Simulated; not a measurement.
GdFeC2: single-point calculation (part 1 of 2)

- system: GdFeC2 (Amm2, 4 atoms in the cell)
- method: DFT, LDA, plane waves, PAW

The structure derives from a Materials Project entry. It belongs to a series of runs on one base structure; here: cone of 60 degrees at 0 of the way from GAMMA to Z, PAW files. Figures and captions count atoms from 1; the log counts them from 0 in places.

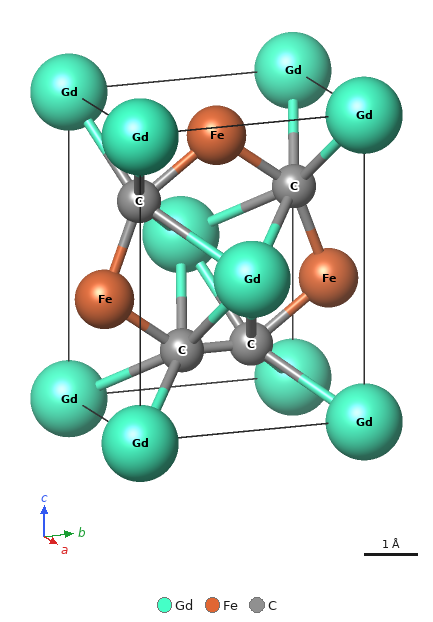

Fig. 1: The input geometry (ball-and-stick view of the cell 2 times as large as that of the calculation, set on its symmetry axes, seen slightly off an axis).

**Input file**
```yaml
crystal:
  lattice:
    - [3.69569261, 0.0, 0.0]
    - [0.0, 2.27622308, 2.99267128]
    - [0.0, -2.27622308, 2.99267128]
  atoms:
    - { symbol: Gd, position: [0.0, 0.9937042, 0.9937042], spin: 6.8, spin_axis: [0.8660254, 0.0, 0.5] }
    - { symbol: Fe, position: [0.5, 0.39068256, 0.39068256], spin: 0.8, spin_axis: [-0.8660254, 0.0, -0.5] }
    - { symbol: C, position: [0.5, 0.546202, 0.85440875] }
    - { symbol: C, position: [0.5, 0.85440875, 0.546202] }
magnetization:
  noncollinear: true
  spin_spiral: { q: [0.0, 0.0, 0.0] }
  spin_locking: { lock_directions: true }
kpoints:
  mp_grid: { grid: [8, 8, 8] }
scf:
  occupations: { method: fermi_dirac, width: 0.05 }
hamiltonian:
  xc: lda
  pseudopotentials: { kind: paw }
output:
  eigenvalues: false
```

Machine: 2 threads of AMD EPYC (Zen 5), 32 GiB of memory available, shared host.

Launched with:
```bash
dft run input.yaml --threads 2 --pin off --max-ram 6144MiB --backend cpu --events-out ev --progress --plain --runs-dir out
```

**The program's output**
```
Warning: magnetization.spin_spiral: disabling space-group detection — beside a Hubbard shell, its report or a lock it is not worked out which of the operations that keep the spiral keep those too, and one that does not would average them into another order's, and files of the run's orbitals state none, so no spatial operation reduces the k-mesh or symmetrises the density; of a planar spiral with no Hubbard correction or report and no files of its own orbitals, on a mesh that holds points beside their negatives, k and −k, whose spinors are each other's conjugates with the components exchanged, are solved as one point, and the moment along z is held at nought; crystal.symmetry.detect: false solves the whole mesh
settings of this run that can trade accuracy for cost: output.eigenvalues: false. Do not mix this run's numbers with those of runs without the same settings; the input reference describes each key
band count auto-derived: 56, from the close of a first SCF at 52 (N_el = 42.0; filled up to band 42; 52 by the electrons, moments and atoms)
Engine: dft, x86_64-unknown-linux-gnu
Pseudopotentials: kind: paw
Pseudopotential: Gd, paw, valence charge 18, recommended cutoff 420 eV (normal), Gd.paw
Pseudopotential: Fe, paw, valence charge 16, recommended cutoff 420 eV (normal), Fe.paw
Pseudopotential: C, paw, valence charge 4, recommended cutoff 420 eV (normal), C.paw
Functional definition: SPW92
  exchange = slater_x
  correlation = pw_c
Crystal: 4 atoms, lattice volume = 50.350 Å³
Basis set: ecut = 420 eV, 981 PW (Γ)
Bands: 52, of which v1, the nominal top of the filled ones, is band 42 counted from 1 (41 counted from 0)
Symmetry: 1 space group operations
k-points: 512
Spin spiral: q = (0, 0, 0) of the reciprocal vectors; moments are told in the frame that turns with it, a site's in that at the site
Non-local potential: Gd, projectors of the file, l = 0: 3, l = 1: 2, l = 2: 2, l = 3: 3
Non-local potential: Fe, projectors of the file, l = 0: 3, l = 1: 2, l = 2: 3, l = 3: 1
Non-local potential: C, projectors of the file, l = 0: 2, l = 1: 2, l = 2: 1
PAW form: soft (Blöchl's): semilocal exchange-correlation on the pseudo side does not see the compensation charge
PAW frozen core: Gd, regenerated for the run's functional, and the local potential with it (the file was generated under x = pbe(κ = 0.804, μ = 0.2195149727645171), c = pbe(β = 0.06672455060314922))
PAW frozen core: Fe, regenerated for the run's functional, and the local potential with it (the file was generated under x = pbe(κ = 0.804, μ = 0.2195149727645171), c = pbe(β = 0.06672455060314922))
PAW frozen core: C, regenerated for the run's functional, and the local potential with it (the file was generated under x = pbe(κ = 0.804, μ = 0.2195149727645171), c = pbe(β = 0.06672455060314922))
PAW one-centre angular grid: Gd, 590 points (default); XC on 64 Gauss nodes
PAW one-centre angular grid: Fe, 590 points (default); XC on 64 Gauss nodes
PAW one-centre angular grid: C, 110 points (default); XC on 64 Gauss nodes
Initial density: superposition of atomic densities (chi_scale 0.1, normalization cell, long waves kept (reshape's long-wave potential 0.00 eV rms))
Starting moments: Σ|m| = 7.6 μB on 2 of 4 sites
Initial wavefunctions: pseudopotential atomic-orbital guess
Functional: x = slater, c = lda
```

The run behind this (4 atoms in its input) took 3.7 min on 2 threads of AMD EPYC 9R45 (Zen 5). The machine was shared, and the program was a development build.
